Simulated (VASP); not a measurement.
# A VASP study of H3CF (r2SCAN): structure first, properties next, part 2 of 7

Wanted: the relaxed cell of H3CF and its properties. The start is a cell from a database of measured crystal structures.

VASP 6.6.1; r2SCAN; plane waves and PAW (H, C, F).

Still holding for the runs below: The bonds form molecules, held to each other by dispersion, which r2SCAN holds only at short range, so the spacing between them may come out too wide.

So far: Set-up; Relaxing cell and atoms (r2SCAN).

## Step 2: Relaxing cell and atoms (r2SCAN) (continued)

The steps of the relaxation (22 of 29):

```
step  energy less that of the first step (eV)  largest force (eV/Å)  pressure (GPa)  volume (Å³)
   1                                   0.0000                0.9280            3.09       187.17
   2                                   0.0988                1.5013           -4.55       192.10
   4                                  -0.1208                0.8271           -1.52       189.49
   5                                  -0.1415                0.2448           -0.94       189.35
   6                                  -0.1619                0.0639           -0.33       188.26
   8                                  -0.1631                0.1233           -0.30       187.72
   9                                  -0.1631                0.1153           -0.30       187.74
  10                                  -0.1639                0.1039           -0.29       187.49
  12                                  -0.1678                0.0817           -0.37       185.29
  13                                  -0.1696                0.0583           -0.25       184.55
  14                                  -0.1717                0.1221            0.02       182.66
  16                                  -0.1746                0.0786            0.09       181.32
  17                                  -0.1765                0.0814            0.16       179.62
  18                                  -0.1767                0.1102            0.20       178.92
  20                                  -0.1777                0.0310            0.04       178.18
  21                                  -0.1777                0.0310            0.05       178.15
  22                                  -0.1777                0.0320            0.05       178.17
  24                                  -0.1779                0.0233           -0.06       178.08
  25                                  -0.1780                0.0156           -0.04       178.02
  26                                  -0.1781                0.0152            0.00       177.91
  28                                  -0.1781                0.0152            0.03       177.90
  29                                  -0.1781                0.0072            0.02       177.91
```

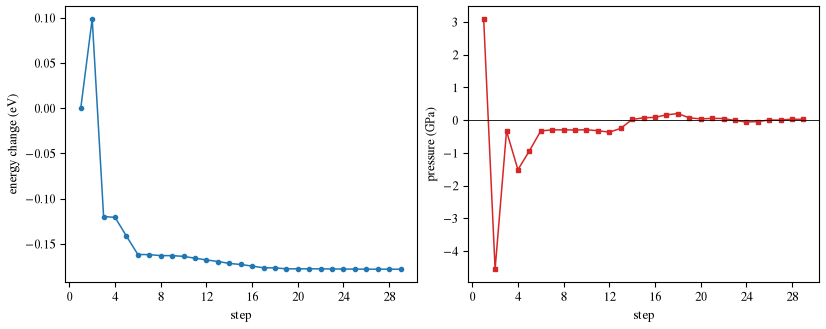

Energy and pressure along the relaxation.

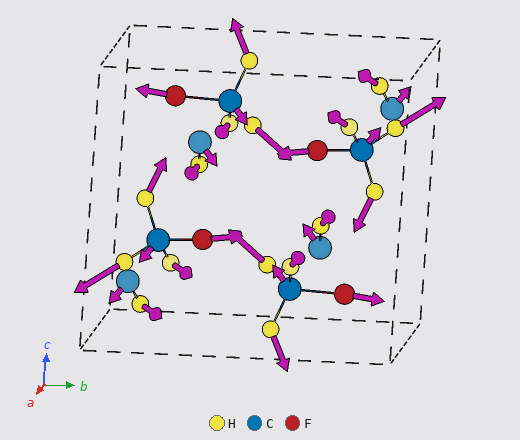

Displacements in the relaxation, exaggerated, measured against the changing cell; the longest in the cell stands for 0.06 Å. Some periodic images of atoms are drawn too.

```
     cell as run  before   after  change
           a (Å)   3.960   3.893  -1.7 %
           b (Å)   7.502   7.387  -1.5 %
           c (Å)   6.831   6.706  -1.8 %
           β (°)  112.73  112.71  -0.0 %
volume (Å³/atom)    9.36    8.90  -4.9 %
```

The atoms that moved most (Å, as changes of fractional coordinates times the final cell):

```
atom      dx      dy      dz  length
 H11   0.031   0.044  -0.025   0.059
  H9  -0.031  -0.044   0.025   0.059
 H10   0.031  -0.044  -0.025   0.059
 H12  -0.031   0.044   0.025   0.059
  H6  -0.009   0.018   0.037   0.042
  H5   0.009   0.018  -0.037   0.042
  H8   0.009  -0.018  -0.037   0.042
  H7  -0.009  -0.018   0.037   0.042
```

Final coordinates:

```cif
data_structure
_symmetry_space_group_name_H-M 'P 1'
_symmetry_Int_Tables_number 1
_cell_length_a 3.8932
_cell_length_b 7.3871
_cell_length_c 6.7061
_cell_angle_alpha 90.000
_cell_angle_beta 112.708
_cell_angle_gamma 90.000
_cell_volume 177.91
loop_
_atom_site_label
_atom_site_type_symbol
_atom_site_fract_x
_atom_site_fract_y
_atom_site_fract_z
_atom_site_occupancy
H1 H 0.15602 0.67343 0.35266 1
H2 H 0.84398 0.17343 0.14734 1
H3 H 0.84398 0.32657 0.64734 1
H4 H 0.15602 0.82657 0.85266 1
H5 H 0.88330 0.60108 0.08154 1
H6 H 0.11670 0.10108 0.41846 1
H7 H 0.11670 0.39892 0.91846 1
H8 H 0.88330 0.89892 0.58154 1
H9 H 0.72711 0.55346 0.29542 1
H10 H 0.27289 0.05346 0.20458 1
H11 H 0.27289 0.44654 0.70458 1
H12 H 0.72711 0.94654 0.79542 1
C13 C 0.87655 0.64822 0.23376 1
C14 C 0.12345 0.14822 0.26624 1
C15 C 0.12345 0.35178 0.76624 1
C16 C 0.87655 0.85178 0.73376 1
F17 F 0.67959 0.81510 0.19158 1
F18 F 0.32041 0.31510 0.30842 1
F19 F 0.32041 0.18490 0.80842 1
F20 F 0.67959 0.68490 0.69158 1
```

Numbers from this step:

```
electrons                       : 56
bands                           : 48
irreducible k-points            : 28
symmetry operations             : 4
free energy (TOTEN)             : -105.5128 eV
Fermi energy                    : -3.814 eV
pressure                        : 0.02152 GPa
metallic                        : no
valence top at k                : 0, 0, 0
conduction bottom at k          : 0.1667, 0, 0
least direct gap at k           : 0.1667, 0, 0
SCF cycles over all ionic steps : 178
gap on the k-mesh               : 7.678 eV
least direct gap on the k-mesh  : 7.764 eV
```

It ends with a largest force of 0.007 eV/Å and a pressure of 0.02 GPa. The volume lies -4.9 % from that of the database's start, which holds the thermal and zero-point expansion of its experiment.

## Step 3: Second relaxation

The basis stayed that of the start cell while the cell moved. A rerun from the cell reached resets it; the error of the finite cutoff stays.

Contents of INCAR:

```
SYSTEM = H3CF
PREC = Accurate
ENCUT = 520
EDIFF = 1E-06
NELM = 100
ISMEAR = 0
SIGMA = 0.05
LREAL = .FALSE.
ALGO = Normal
METAGGA = R2SCAN
LASPH = .TRUE.
NBANDS = 48
LORBIT = 11
LWAVE = .FALSE.
LCHARG = .FALSE.
KPAR = 8
IBRION = 2
NSW = 60
ISIF = 3
EDIFFG = -0.01
```

Contents of POSCAR:

```
H3CF
1.0
    3.8931675203      0.0000000000      0.0017618709
    0.0000000000      7.3870601322      0.0000000000
   -2.5915520891      0.0000000000      6.1850651272
H C F
12 4 4
Direct
    0.1560159620      0.6734266924      0.3526594678
    0.8439840380      0.1734266924      0.1473405322
    0.8439840380      0.3265733076      0.6473405322
    0.1560159620      0.8265733076      0.8526594678
    0.8833037790      0.6010790024      0.0815406642
    0.1166962210      0.1010790024      0.4184593358
    0.1166962210      0.3989209976      0.9184593358
    0.8833037790      0.8989209976      0.5815406642
    0.7271121073      0.5534600383      0.2954204182
    0.2728878927      0.0534600383      0.2045795818
    0.2728878927      0.4465399617      0.7045795818
    0.7271121073      0.9465399617      0.7954204182
    0.8765492596      0.6482246014      0.2337639533
    0.1234507404      0.1482246014      0.2662360467
    0.1234507404      0.3517753986      0.7662360467
    0.8765492596      0.8517753986      0.7337639533
    0.6795929171      0.8151008828      0.1915790638
    0.3204070829      0.3151008828      0.3084209362
    0.3204070829      0.1848991172      0.8084209362
    0.6795929171      0.6848991172      0.6915790638
```

Contents of KPOINTS:

```
Automatic mesh
0
Gamma
6 3 4
0 0 0
```

The projector-augmented-wave data sets are H, C and F (PBE family, release 64).

The run is started by

```console
$ mpirun -np 8 vasp_std
```

Log:

```text
[banner, memory and clock lines left out]
running    8 mpi-ranks, on    1 nodes
 distrk:  each k-point on    1 cores,    8 groups
 distr:  one band on    1 cores,    1 groups

 POSCAR found type information on POSCAR H C F
 POSCAR found :  3 types and      20 ions
 [... a notice as in an earlier step ...]

 [... a notice as in an earlier step ...]

 [... a notice as in an earlier step ...]

 LDA part: xc-table for (None), standard interpolation
 POSCAR, INCAR and KPOINTS ok, starting setup
 FFT: planning ... GRIDC
 FFT: planning ... GRID_SOFT
 FFT: planning ... GRID
 WAVECAR not read
 entering main loop
       N       E                     dE             d eps       ncg     rms          rms(c)
DAV:   1     0.241621265012E+03    0.24162E+03   -0.27691E+04  2688   0.106E+03
DAV:   2    -0.104902892583E+03   -0.34652E+03   -0.33465E+03  3376   0.251E+02
DAV:   3    -0.126610119029E+03   -0.21707E+02   -0.21566E+02  3392   0.623E+01
DAV:   4    -0.126821785565E+03   -0.21167E+00   -0.21149E+00  3184   0.702E+00
DAV:   5    -0.126823822004E+03   -0.20364E-02   -0.20363E-02  3368   0.669E-01    0.158E+01
DAV:   6    -0.106522123334E+03    0.20302E+02   -0.35071E+00  2936   0.864E+00    0.936E+00
DAV:   7    -0.105560176899E+03    0.96195E+00   -0.32744E+00  3304   0.821E+00    0.350E+00
DAV:   8    -0.105477585835E+03    0.82591E-01   -0.17673E-01  3144   0.336E+00    0.152E+00
DAV:   9    -0.105491768462E+03   -0.14183E-01   -0.90212E-02  2792   0.183E+00    0.395E-01
DAV:  10    -0.105491733402E+03    0.35060E-04   -0.77592E-03  3072   0.759E-01    0.135E-01
DAV:  11    -0.105493755578E+03   -0.20222E-02   -0.44401E-03  2824   0.349E-01    0.113E-01
DAV:  12    -0.105493625972E+03    0.12961E-03   -0.60590E-04  3392   0.203E-01    0.181E-02
DAV:  13    -0.105493666080E+03   -0.40108E-04   -0.13280E-04  2880   0.541E-02    0.694E-03
DAV:  14    -0.105493670348E+03   -0.42679E-05   -0.11450E-05  3096   0.233E-02    0.738E-03
DAV:  15    -0.105493669718E+03    0.63010E-06   -0.25706E-06  2664   0.110E-02
   1 F= -.10549367E+03 E0= -.10549367E+03  d E =-.105494E+03
 curvature:   0.00 expect dE= 0.000E+00 dE for cont linesearch  0.000E+00
 trial: gam= 0.00000 g(F)=  0.320E-04 g(S)=  0.151E-04 ort = 0.000E+00 (trialstep = 0.100E+01)
 search vector abs. value=  0.471E-04
 reached required accuracy - stopping structural energy minimisation
```

Run time: 2.5 min. Hardware: 8 MPI ranks of AMD EPYC 7R43, shared host; peak memory 3.2 GiB; 20 min of CPU time.

Parts of OUTCAR (step 3):

```text
  LATTYP: Found a simple monoclinic cell.
 ALAT       =     3.8931679190
 B/A-ratio  =     1.8974419511
 C/A-ratio  =     1.6239383554
 COS(beta)  =    -0.2063208731

 Found     28 irreducible k-points:

   dimension x,y,z NGX =    30 NGY =   56 NGZ =   50
   dimension x,y,z NGXF=    60 NGYF=  112 NGZF=  100

   ENCUT  =  520.0 eV  38.22 Ry    6.18 a.u.   7.24 13.74 12.47*2*pi/ulx,y,z

   NELECT =      56.0000    total number of electrons

 E-fermi :  -3.8133

 k-point     1 :       0.0000    0.0000    0.0000
  band No.  band energies     occupation
    ...
     24      -4.6368      2.00000
     25      -4.6302      2.00000
     26      -4.2973      2.00000
     27      -4.1707      2.00000
     28      -4.0868      2.00000
     29       3.8716      0.00000
     30       3.9665      0.00000
     31       4.1653      0.00000
     32       6.0094      0.00000
     33       7.0037      0.00000
    ...

 k-point     2 :       0.1667    0.0000    0.0000
  band No.  band energies     occupation
    ...
     24      -4.5991      2.00000
     25      -4.4872      2.00000
     26      -4.4001      2.00000
     27      -4.2889      2.00000
     28      -4.1727      2.00000
     29       3.5905      0.00000
     30       4.2004      0.00000
     31       4.6614      0.00000
     32       6.5284      0.00000
     33       6.6678      0.00000
    ...

  Total       -0.0146990      0.0207538     -0.0381008      0.0000000      0.0000000      0.0456190
  in kB       -0.1323725      0.1868986     -0.3431180      0.0000000      0.0000000      0.4108230
  external PRESSURE =      -0.0961973 kB  Pullay stress =       0.0000000 kB

 POSITION                                       TOTAL-FORCE (eV/Angst)
 -----------------------------------------------------------------------------------
     -0.30654      4.97464      2.18150         0.001080      0.002802      0.003933
      2.90393      1.28111      0.91280        -0.001080      0.002802     -0.003933
      1.60815      2.41242      4.00533        -0.001080     -0.002802     -0.003933
     -1.60232      6.10595      5.27403         0.001080     -0.002802      0.003933
      3.22753      4.44021      0.50589        -0.001689      0.004229     -0.002832
     -0.63014      0.74668      2.58840         0.001689      0.004229      0.002832
     -1.92592      2.94685      5.68094         0.001689     -0.004229      0.002832
      1.93176      6.64038      3.59842        -0.001689     -0.004229     -0.002832
      2.06517      4.08844      1.82848         0.001371      0.000148      0.004631
      0.53222      0.39491      1.26582        -0.001371      0.000148     -0.004631
     -0.76356      3.29862      4.35835        -0.001371     -0.000148     -0.004631
      0.76940      6.99215      4.92101         0.001371     -0.000148      0.004631
      2.80674      4.78847      1.44739         0.006577     -0.001984     -0.003614
     -0.20935      1.09494      1.64690        -0.006577     -0.001984      0.003614
     -1.50513      2.59859      4.73944        -0.006577      0.001984      0.003614
      1.51097      6.29212      4.53992         0.006577      0.001984     -0.003614
      2.14928      6.02120      1.18613        -0.002494     -0.000555      0.004730
      0.44811      2.32767      1.90817         0.002494     -0.000555     -0.004730
     -0.84767      1.36586      5.00070         0.002494      0.000555     -0.004730
      0.85351      5.05939      4.27866        -0.002494      0.000555      0.004730
 -----------------------------------------------------------------------------------
    total drift:                               -0.000000     -0.000000      0.000000

  FREE ENERGIE OF THE ION-ELECTRON SYSTEM (eV)
  ---------------------------------------------------
  free  energy   TOTEN  =      -105.4936697181 eV

  energy  without entropy=     -105.4936697181  energy(sigma->0) =     -105.49366972

 total charge
# of ion       s       p       d       tot
------------------------------------------
    1        0.655   0.049   0.000   0.704
    2        0.655   0.049   0.000   0.704
    3        0.655   0.049   0.000   0.704
    4        0.655   0.049   0.000   0.704
    5        0.659   0.048   0.000   0.706
    6        0.659   0.048   0.000   0.706
    7        0.659   0.048   0.000   0.706
    8        0.659   0.048   0.000   0.706
    9        0.656   0.048   0.000   0.704
   10        0.656   0.048   0.000   0.704
   11        0.656   0.048   0.000   0.704
   12        0.656   0.048   0.000   0.704
   13        0.853   1.688   0.000   2.541
   14        0.853   1.688   0.000   2.541
   15        0.853   1.688   0.000   2.541
   16        0.853   1.688   0.000   2.541
   17        1.746   4.386   0.000   6.132
   18        1.746   4.386   0.000   6.132
   19        1.746   4.386   0.000   6.132
   20        1.746   4.386   0.000   6.132
--------------------------------------------------
tot         18.275  24.875   0.000  43.150

[... 5 parts as in an earlier step ...]

[... 7 further parts left out ...]
```

CONTCAR:

```
H3CF
   1.00000000000000
     3.8931675203000000    0.0000000000000000    0.0017618709000000
     0.0000000000000000    7.3870601322000002    0.0000000000000000
    -2.5915520890999999    0.0000000000000000    6.1850651271999997
  H               C               F
    12     4     4
Direct
     0.1560159619999979    0.6734266923999996    0.3526594678000023
     0.8439840380000021    0.1734266923999996    0.1473405321999977
     0.8439840380000021    0.3265733076000004    0.6473405321999977
     0.1560159619999979    0.8265733076000004    0.8526594678000023
     0.8833037790000020    0.6010790023999988    0.0815406641999985
     0.1166962209999980    0.1010790023999988    0.4184593358000015
     0.1166962209999980    0.3989209976000012    0.9184593358000015
     0.8833037790000020    0.8989209976000012    0.5815406641999985
     0.7271121073000018    0.5534600383000026    0.2954204182000026
     0.2728878926999982    0.0534600383000026    0.2045795817999974
     0.2728878926999982    0.4465399616999974    0.7045795817999974
     0.7271121073000018    0.9465399616999974    0.7954204182000026
     0.8765492595999973    0.6482246014000026    0.2337639532999987
     0.1234507404000027    0.1482246014000026    0.2662360467000013
     0.1234507404000027    0.3517753985999974    0.7662360467000013
     0.8765492595999973    0.8517753985999974    0.7337639532999987
     0.6795929171000026    0.8151008828000030    0.1915790637999990
     0.3204070828999974    0.3151008828000030    0.3084209362000010
     0.3204070828999974    0.1848991171999970    0.8084209362000010
     0.6795929171000026    0.6848991171999970    0.6915790637999990
```

Little changed from the start: no atom moved by 0.005 Å and no cell edge by 0.1 %.

Numbers from this step:

| Property | Result |
| --- | --- |
| free energy (TOTEN) | -105.4937 eV |
| Fermi energy | -3.813 eV |
| pressure | -0.009620 GPa |
| SCF cycles over all ionic steps | 15 |
| gap on the k-mesh | 7.677 eV |
| least direct gap on the k-mesh | 7.763 eV |

It ends with a largest force of 0.008 eV/Å and a pressure of -0.01 GPa. The volume moved by under 0.01 %: the run met its threshold at the first step.

(Continued in part 3 of 7.)

[Lines on the potential files, build, host, timing and source positions are cut from VASP's logs without a mark.]

[Logs are printed without paths, hosts, clocks, repeated set-up lines and the standing remarks that a program may print on its own settings, such as how far it seeks lower states.]

[Hosts, paths, dates, database ids (printed as entryN), source tags and the programs' standing remarks are cut or masked in the printed files.]

[A measured line is paired with the nearest computed mode of its activity, which favours agreement.]

[In band tables of VASP the shares of atoms and orbitals are scaled to a sum of 1 inside the atoms' spheres.]
